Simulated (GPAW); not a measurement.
A computed Se K-edge spectrum of one site in a crystal of Se and Ta. Method: GPAW, LDA, excited-electron core hole (neutral cell) in a small cell, dipole transitions, broadening that rises with energy, without spin-orbit coupling.

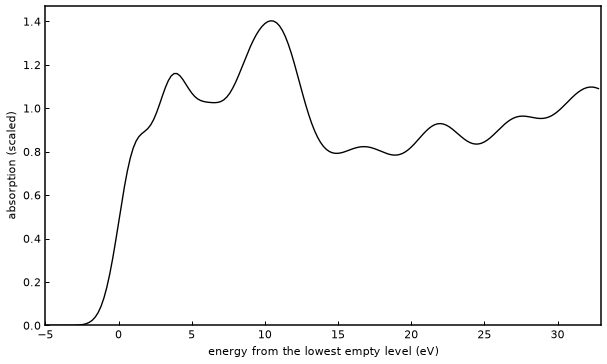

Energy from the lowest empty level; intensity scaled to a mean of 1 over the first 20 eV.

The database entry behind the starting cell has ideal inner coordinates that were not refined, so it need not match the best structure at ambient conditions.

Question: What surroundings does the absorber have?

A K edge sees empty p states; the first features are Se p mixed into the empty d states of the Ta neighbours, and the broad ones above probably into the cations' higher empty bands. It is atom 2 of TaSe2 (R-3m), with 3 Ta at 2.55 Å (pyramidal, site symmetry 3m). Its main maxima below 30 eV lie at 3.8 eV (1.16), 10.4 eV (1.40), 16.8 eV (0.82) and 22.0 eV (0.93). A near-edge spectrum doesn't fix the structure by itself; it is matched against candidates. The script folds with a Gaussian, whereas the core hole's own line is a Lorentzian, so the onset is too steep and the first peak too high. The primitive cell holds an odd number of electrons, so a spin-paired run has to come out metallic; that is right for a metal, but some such compounds are magnetic or distorted insulators. Lifetime broadening is put in by hand, and intensities beyond about 20 eV depend on it and on the partial waves. The structure is a published determination, not relaxed.

Run times and hardware (GPAW, LDA, TaSe2, cutoff 430 eV), all on 4 MPI ranks of Intel Xeon Platinum 8559C (Emerald Rapids), shared host:

| run | atoms | k-mesh | spectrum's k-mesh | empty bands | core hole | wall time |
| --- | --- | --- | --- | --- | --- | --- |
| SCF | 3 | 8×8×8 | – | – | – | 68 s |
| core-level spectrum | 12 | 3×3×3 | 4×4×4 | 178 | XCH | 4.3 min |

[Hosts, paths, dates, database ids (printed as entryN), source tags and the programs' standing remarks are cut or masked in the printed files.]

[Lists of maxima count a maximum above −3 eV only where it reaches 4 % of the highest in the window and stands out from its surroundings by 2 % of it (1.5 % where it reaches 55 %); shoulders and weaker maxima are passed over, and of the rest the first, up to two pre-edge ones and the few strongest are named.]
